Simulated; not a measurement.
# CH3O (doublet): PBE, BLYP, r2SCAN, B97M-V, PBE0, B3LYP, wB97M-V, B2PLYP over vertical spin and charge gaps, def2-QZVPP

Aim: run CH3O (doublet) with these functionals over vertical spin and charge gaps, and hold them against the top wave-function level at the same points.

Program: an electronic-structure code, Gaussian basis. Level of theory: def2-QZVPP, all electrons in the functionals, frozen cores in the correlation of double hybrids and RPA. These are calculated values, not measurements.

To be run: PBE, BLYP, r2SCAN, B97M-V, PBE0, B3LYP, wB97M-V, B2PLYP, at charge 0, doublet; charge 0, quartet; charge 1, singlet; charge 1, triplet.

2 further runs of the same task are left out: 2 set aside as unsound or not needed. Runs told in other sessions of the task aren't counted.

## 1. What is computed

The geometry is a PBE0/def2-TZVP stationary point (not a proven minimum).

5 atoms, charge 0, spin multiplicity 2.

Atoms are counted from 1 here; the program's logs count them from 0.

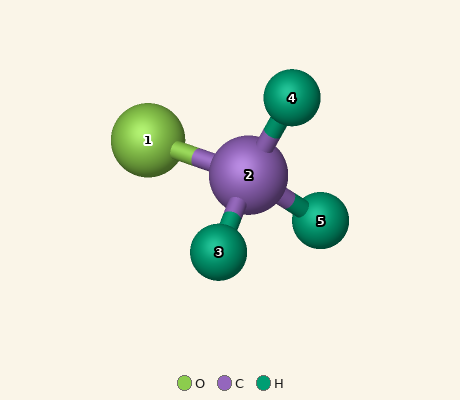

The geometry (oxygen green, carbon purple, hydrogen teal); atoms are numbered from 1 in the order of the file.

No dispersion term is added; B97M-V, wB97M-V hold VV10 nonlocal correlation. B3LYP takes the VWN-RPA correlation.

The geometry shown and the zero of energy belong to the point charge 0, doublet. The yardstick, UCCSD(T), and other wave-function levels (R restricted, U unrestricted, valence and pair active spaces) come from earlier runs.

## 2. PBE, charge 0, doublet

Contents of in.yaml:

```yaml
crystal:
  periodic: [false, false, false]
  atoms:
    - {symbol: O, position_ang: [0.000000, 0.001105, 0.695061]}
    - {symbol: C, position_ang: [0.000000, 0.009438, -0.660775]}
    - {symbol: H, position_ang: [0.868643, -0.569422, -1.021453]}
    - {symbol: H, position_ang: [0.000000, 1.008845, -1.116196]}
    - {symbol: H, position_ang: [-0.868643, -0.569422, -1.021453]}
basis:
  gaussian: {orbitals: "def2-QZVPP.json"}
magnetization: {spin_polarized: true, initial_magnetization: 1}
hamiltonian: {xc: {name: PBE}}
output: {orbitals: {seedname: orbitals}}
```

The run is started by

```
$ dft run in.yaml --threads 1 --pin off --events-out ev --progress --plain --max-ram 2393MiB
```

What it wrote, cut to the lines that bear on the results:

```text
Functional definition: PBE
  name "PBE"
  cite "Perdew, Burke & Ernzerhof, Phys. Rev. Lett. 77, 3865 (1996) doi:10.1103/PhysRevLett.77.3865"
  parent pbe
[...]
543 factors; their error is unknown
[...]
mean field -3128.50028568 eV, -114.9702649250 hartree, gradient 4.8e-6 eV, S^2 0.752642; 4 other end points of the search recorded, 0 dependent functions left out
reference -3128.50032113 eV, -114.9702662277 hartree; 9, 8 occupied and 195, 196 virtual orbitals, 543 factors
Total energy: -3128.50032113 eV, -114.9702662277 hartree
```

Run time: 12 s. Hardware: 1 thread of Arm Neoverse V1, shared host; peak memory 0.34 GiB.

From the report: ⟨S²⟩ of the determinant 0.753 (pure doublet: 0.75).

## 3. PBE, charge 0, quartet

Changes to in.yaml since step 2:

```diff
@@ -10,3 +10,3 @@
   gaussian: {orbitals: "def2-QZVPP.json"}
-magnetization: {spin_polarized: true, initial_magnetization: 1}
+magnetization: {spin_polarized: true, initial_magnetization: 3}
 hamiltonian: {xc: {name: PBE}}
```

The command is unchanged.

What it wrote, cut to the lines that bear on the results:

```text
Functional definition: PBE
  name "PBE"
  cite "Perdew, Burke & Ernzerhof, Phys. Rev. Lett. 77, 3865 (1996) doi:10.1103/PhysRevLett.77.3865"
  parent pbe
[...]
543 factors; their error is unknown
[...]
mean field -3121.68121845 eV, -114.7196688265 hartree, gradient 6.1e-5 eV, S^2 3.755731; 1 other end points of the search recorded, 0 dependent functions left out
reference -3121.68125271 eV, -114.7196700857 hartree; 10, 7 occupied and 194, 197 virtual orbitals, 543 factors
Total energy: -3121.68125271 eV, -114.7196700857 hartree
```

Wall time 7.5 s (1 thread of Arm Neoverse V1, shared host); peak memory 0.31 GiB.

From the report: ⟨S²⟩ of the determinant 3.756 (pure quartet: 3.75).

From charge 0, doublet: +157.3 kcal/mol.

## 4. PBE, charge 1, singlet

Changes to in.yaml since step 3:

```diff
@@ -10,3 +10,4 @@
   gaussian: {orbitals: "def2-QZVPP.json"}
-magnetization: {spin_polarized: true, initial_magnetization: 3}
+total_charge: 1
+magnetization: {spin_polarized: true, initial_magnetization: 0}
 hamiltonian: {xc: {name: PBE}}
```

Same command.

What it wrote, cut to the lines that bear on the results:

```text
Functional definition: PBE
  name "PBE"
  cite "Perdew, Burke & Ernzerhof, Phys. Rev. Lett. 77, 3865 (1996) doi:10.1103/PhysRevLett.77.3865"
  parent pbe
[...]
543 factors; their error is unknown
[...]
mean field -3117.55362333 eV, -114.5679825038 hartree, gradient 9.6e-6 eV, S^2 0.997396; 10 other end points of the search recorded, 0 dependent functions left out
reference -3117.55365185 eV, -114.5679835518 hartree; 8, 8 occupied and 196, 196 virtual orbitals, 543 factors
Total energy: -3117.55365185 eV, -114.5679835518 hartree
```

Wall time 27 s (1 thread of Arm Neoverse V1, shared host); peak memory 0.4 GiB.

From the report: ⟨S²⟩ of the determinant 0.997 (pure singlet: 0.00). The determinant of PBE (⟨S²⟩ 1.00) is far from a pure spin state, so its energy mixes those of several spin states; that is harmless only where they are near-degenerate.

From charge 0, doublet: +252.4 kcal/mol.

## 5. PBE, charge 1, triplet

Changes to in.yaml since step 4:

```diff
@@ -11,3 +11,3 @@
 total_charge: 1
-magnetization: {spin_polarized: true, initial_magnetization: 0}
+magnetization: {spin_polarized: true, initial_magnetization: 2}
 hamiltonian: {xc: {name: PBE}}
```

Launched as before.

What it wrote, cut to the lines that bear on the results:

```text
Functional definition: PBE
  name "PBE"
  cite "Perdew, Burke & Ernzerhof, Phys. Rev. Lett. 77, 3865 (1996) doi:10.1103/PhysRevLett.77.3865"
  parent pbe
[...]
543 factors; their error is unknown
[...]
mean field -3117.99002500 eV, -114.5840199692 hartree, gradient 3.3e-5 eV, S^2 2.005641; 0 other end points of the search recorded, 0 dependent functions left out
reference -3117.99005378 eV, -114.5840210270 hartree; 9, 7 occupied and 195, 197 virtual orbitals, 543 factors
Total energy: -3117.99005378 eV, -114.5840210270 hartree
```

Run time: 4.1 s. Hardware: 1 thread of Arm Neoverse V1, shared host; peak memory 0.27 GiB.

From the report: ⟨S²⟩ of the determinant 2.006 (pure triplet: 2.00).

From charge 0, doublet: +242.4 kcal/mol.

## 6. BLYP, charge 0, doublet

Changes to in.yaml since step 5:

```diff
@@ -10,5 +10,3 @@
   gaussian: {orbitals: "def2-QZVPP.json"}
-total_charge: 1
-magnetization: {spin_polarized: true, initial_magnetization: 2}
-hamiltonian: {xc: {name: PBE}}
-output: {orbitals: {seedname: orbitals}}
+magnetization: {spin_polarized: true, initial_magnetization: 1}
+hamiltonian: {xc: {name: BLYP}}
```

Same command.

What it wrote, cut to the lines that bear on the results:

```text
Functional definition: BLYP
  name "BLYP"
  cite "Becke, Phys. Rev. A 38, 3098 (1988) doi:10.1103/PhysRevA.38.3098"
  cite "Lee, Yang & Parr, Phys. Rev. B 37, 785 (1988) doi:10.1103/PhysRevB.37.785"
[...]
543 factors; their error is unknown
[...]
mean field -3131.41538452 eV, -115.0773928317 hartree, gradient 6.3e-6 eV, S^2 0.752679; 4 other end points of the search recorded, 0 dependent functions left out
reference -3131.41566098 eV, -115.0774029911 hartree; 9, 8 occupied and 195, 196 virtual orbitals, 543 factors
Total energy: -3131.41566098 eV, -115.0774029911 hartree
```

Wall time 13 s (1 thread of Arm Neoverse V1, shared host); peak memory 0.34 GiB.

From the report: ⟨S²⟩ of the determinant 0.753 (pure doublet: 0.75).

## 7. BLYP, charge 0, quartet

Changes to in.yaml since step 6:

```diff
@@ -10,3 +10,3 @@
   gaussian: {orbitals: "def2-QZVPP.json"}
-magnetization: {spin_polarized: true, initial_magnetization: 1}
+magnetization: {spin_polarized: true, initial_magnetization: 3}
 hamiltonian: {xc: {name: BLYP}}
```

Launched as before.

What it wrote, cut to the lines that bear on the results:

```text
Functional definition: BLYP
  name "BLYP"
  cite "Becke, Phys. Rev. A 38, 3098 (1988) doi:10.1103/PhysRevA.38.3098"
  cite "Lee, Yang & Parr, Phys. Rev. B 37, 785 (1988) doi:10.1103/PhysRevB.37.785"
[...]
543 factors; their error is unknown
[...]
mean field -3124.58054298 eV, -114.8262170376 hartree, gradient 9.6e-6 eV, S^2 3.756010; 3 other end points of the search recorded, 0 dependent functions left out
reference -3124.58080476 eV, -114.8262266581 hartree; 10, 7 occupied and 194, 197 virtual orbitals, 543 factors
Total energy: -3124.58080476 eV, -114.8262266581 hartree
```

Run time: 7.5 s. Hardware: 1 thread of Arm Neoverse V1, shared host; peak memory 0.31 GiB.

From the report: ⟨S²⟩ of the determinant 3.756 (pure quartet: 3.75).

From charge 0, doublet: +157.6 kcal/mol.

## 8. BLYP, charge 1, singlet

Changes to in.yaml since step 7:

```diff
@@ -10,3 +10,4 @@
   gaussian: {orbitals: "def2-QZVPP.json"}
-magnetization: {spin_polarized: true, initial_magnetization: 3}
+total_charge: 1
+magnetization: {spin_polarized: true, initial_magnetization: 0}
 hamiltonian: {xc: {name: BLYP}}
```

Launched as before.

What it wrote, cut to the lines that bear on the results:

```text
Functional definition: BLYP
  name "BLYP"
  cite "Becke, Phys. Rev. A 38, 3098 (1988) doi:10.1103/PhysRevA.38.3098"
  cite "Lee, Yang & Parr, Phys. Rev. B 37, 785 (1988) doi:10.1103/PhysRevB.37.785"
[...]
543 factors; their error is unknown
[...]
mean field -3120.51544246 eV, -114.6768273491 hartree, gradient 4.5e-6 eV, S^2 0.997198; 10 other end points of the search recorded, 0 dependent functions left out
reference -3120.51567159 eV, -114.6768357696 hartree; 8, 8 occupied and 196, 196 virtual orbitals, 543 factors
Total energy: -3120.51567159 eV, -114.6768357696 hartree
```

Wall time 30 s (1 thread of Arm Neoverse V1, shared host); peak memory 0.4 GiB.

From the report: ⟨S²⟩ of the determinant 0.997 (pure singlet: 0.00). The determinant of BLYP (⟨S²⟩ 1.00) is far from a pure spin state, so its energy mixes those of several spin states; that is harmless only where they are near-degenerate.

From charge 0, doublet: +251.4 kcal/mol.

## 9. BLYP, charge 1, triplet

Changes to in.yaml since step 8:

```diff
@@ -11,3 +11,3 @@
 total_charge: 1
-magnetization: {spin_polarized: true, initial_magnetization: 0}
+magnetization: {spin_polarized: true, initial_magnetization: 2}
 hamiltonian: {xc: {name: BLYP}}
```

Same command.

What it wrote, cut to the lines that bear on the results:

```text
Functional definition: BLYP
  name "BLYP"
  cite "Becke, Phys. Rev. A 38, 3098 (1988) doi:10.1103/PhysRevA.38.3098"
  cite "Lee, Yang & Parr, Phys. Rev. B 37, 785 (1988) doi:10.1103/PhysRevB.37.785"
[...]
543 factors; their error is unknown
[...]
mean field -3120.94298690 eV, -114.6925393175 hartree, gradient 1.5e-5 eV, S^2 2.006016; 0 other end points of the search recorded, 0 dependent functions left out
reference -3120.94321661 eV, -114.6925477593 hartree; 9, 7 occupied and 195, 197 virtual orbitals, 543 factors
Total energy: -3120.94321661 eV, -114.6925477593 hartree
```

Wall time 4.4 s (1 thread of Arm Neoverse V1, shared host); peak memory 0.27 GiB.

From the report: ⟨S²⟩ of the determinant 2.006 (pure triplet: 2.00).

From charge 0, doublet: +241.5 kcal/mol.

## 10. r2SCAN, charge 0, doublet

Changes to in.yaml since step 9:

```diff
@@ -10,4 +10,3 @@
   gaussian: {orbitals: "def2-QZVPP.json"}
-total_charge: 1
-magnetization: {spin_polarized: true, initial_magnetization: 2}
-hamiltonian: {xc: {name: BLYP}}
+magnetization: {spin_polarized: true, initial_magnetization: 1}
+hamiltonian: {xc: {name: r2SCAN}}
```

Launched as before.

What it wrote, cut to the lines that bear on the results:

```text
Functional definition: r2SCAN
  name "r2SCAN"
  cite "Furness, Kaplan, Ning, Perdew & Sun, J. Phys. Chem. Lett. 11, 8208 (2020) doi:10.1021/acs.jpclett.0c02405"
  cite "Furness, Kaplan, Ning, Perdew & Sun, J. Phys. Chem. Lett. 11, 9248 (2020) doi:10.1021/acs.jpclett.0c03077"
  parent r2scan
[...]
543 factors; their error is unknown
[...]
mean field -3130.51229915 eV, -115.0442050564 hartree, gradient 3.1e-6 eV, S^2 0.755385; 4 other end points of the search recorded, 0 dependent functions left out
reference -3130.51231136 eV, -115.0442055051 hartree; 9, 8 occupied and 195, 196 virtual orbitals, 543 factors
Total energy: -3130.51231136 eV, -115.0442055051 hartree
```

It took 29 s on 1 thread of Arm Neoverse V1, shared host; peak memory 0.39 GiB.

From the report: ⟨S²⟩ of the determinant 0.755 (pure doublet: 0.75).

## 11. r2SCAN, charge 0, quartet

Changes to in.yaml since step 10:

```diff
@@ -10,3 +10,3 @@
   gaussian: {orbitals: "def2-QZVPP.json"}
-magnetization: {spin_polarized: true, initial_magnetization: 1}
+magnetization: {spin_polarized: true, initial_magnetization: 3}
 hamiltonian: {xc: {name: r2SCAN}}
```

Same command.

What it wrote, cut to the lines that bear on the results:

```text
Functional definition: r2SCAN
  name "r2SCAN"
  cite "Furness, Kaplan, Ning, Perdew & Sun, J. Phys. Chem. Lett. 11, 8208 (2020) doi:10.1021/acs.jpclett.0c02405"
  cite "Furness, Kaplan, Ning, Perdew & Sun, J. Phys. Chem. Lett. 11, 9248 (2020) doi:10.1021/acs.jpclett.0c03077"
  parent r2scan
[...]
543 factors; their error is unknown
[...]
mean field -3123.47437902 eV, -114.7855662619 hartree, gradient 2.1e-5 eV, S^2 3.763088; 3 other end points of the search recorded, 0 dependent functions left out
reference -3123.47439259 eV, -114.7855667607 hartree; 10, 7 occupied and 194, 197 virtual orbitals, 543 factors
Total energy: -3123.47439259 eV, -114.7855667607 hartree
```

Run time: 15 s. Hardware: 1 thread of Arm Neoverse V1, shared host; peak memory 0.36 GiB.

From the report: ⟨S²⟩ of the determinant 3.763 (pure quartet: 3.75).

From charge 0, doublet: +162.3 kcal/mol.

## 12. r2SCAN, charge 1, singlet

Changes to in.yaml since step 11:

```diff
@@ -10,3 +10,4 @@
   gaussian: {orbitals: "def2-QZVPP.json"}
-magnetization: {spin_polarized: true, initial_magnetization: 3}
+total_charge: 1
+magnetization: {spin_polarized: true, initial_magnetization: 0}
 hamiltonian: {xc: {name: r2SCAN}}
```

Launched as before.

What it wrote, cut to the lines that bear on the results:

```text
Functional definition: r2SCAN
  name "r2SCAN"
  cite "Furness, Kaplan, Ning, Perdew & Sun, J. Phys. Chem. Lett. 11, 8208 (2020) doi:10.1021/acs.jpclett.0c02405"
  cite "Furness, Kaplan, Ning, Perdew & Sun, J. Phys. Chem. Lett. 11, 9248 (2020) doi:10.1021/acs.jpclett.0c03077"
  parent r2scan
[...]
543 factors; their error is unknown
[...]
mean field -3119.45792999 eV, -114.6379644827 hartree, gradient 3.5e-6 eV, S^2 1.003236; 8 other end points of the search recorded, 0 dependent functions left out
reference -3119.45793874 eV, -114.6379648043 hartree; 8, 8 occupied and 196, 196 virtual orbitals, 543 factors
Total energy: -3119.45793874 eV, -114.6379648043 hartree
```

It took 46 s on 1 thread of Arm Neoverse V1, shared host; peak memory 0.4 GiB.

From the report: ⟨S²⟩ of the determinant 1.003 (pure singlet: 0.00). The determinant of r2SCAN (⟨S²⟩ 1.00) is far from a pure spin state, so its energy mixes those of several spin states; that is harmless only where they are near-degenerate.

From charge 0, doublet: +254.9 kcal/mol.

## 13. r2SCAN, charge 1, triplet

Changes to in.yaml since step 12:

```diff
@@ -11,3 +11,3 @@
 total_charge: 1
-magnetization: {spin_polarized: true, initial_magnetization: 0}
+magnetization: {spin_polarized: true, initial_magnetization: 2}
 hamiltonian: {xc: {name: r2SCAN}}
```

Launched as before.

What it wrote, cut to the lines that bear on the results:

```text
Functional definition: r2SCAN
  name "r2SCAN"
  cite "Furness, Kaplan, Ning, Perdew & Sun, J. Phys. Chem. Lett. 11, 8208 (2020) doi:10.1021/acs.jpclett.0c02405"
  cite "Furness, Kaplan, Ning, Perdew & Sun, J. Phys. Chem. Lett. 11, 9248 (2020) doi:10.1021/acs.jpclett.0c03077"
  parent r2scan
[...]
543 factors; their error is unknown
[...]
mean field -3119.95969279 eV, -114.6564039255 hartree, gradient 3.7e-5 eV, S^2 2.012558; 0 other end points of the search recorded, 0 dependent functions left out
reference -3119.95970149 eV, -114.6564042450 hartree; 9, 7 occupied and 195, 197 virtual orbitals, 543 factors
Total energy: -3119.95970149 eV, -114.6564042450 hartree
```

It took 6.5 s on 1 thread of Arm Neoverse V1, shared host; peak memory 0.31 GiB.

From the report: ⟨S²⟩ of the determinant 2.013 (pure triplet: 2.00).

From charge 0, doublet: +243.3 kcal/mol.

[end of part 1 of 3]
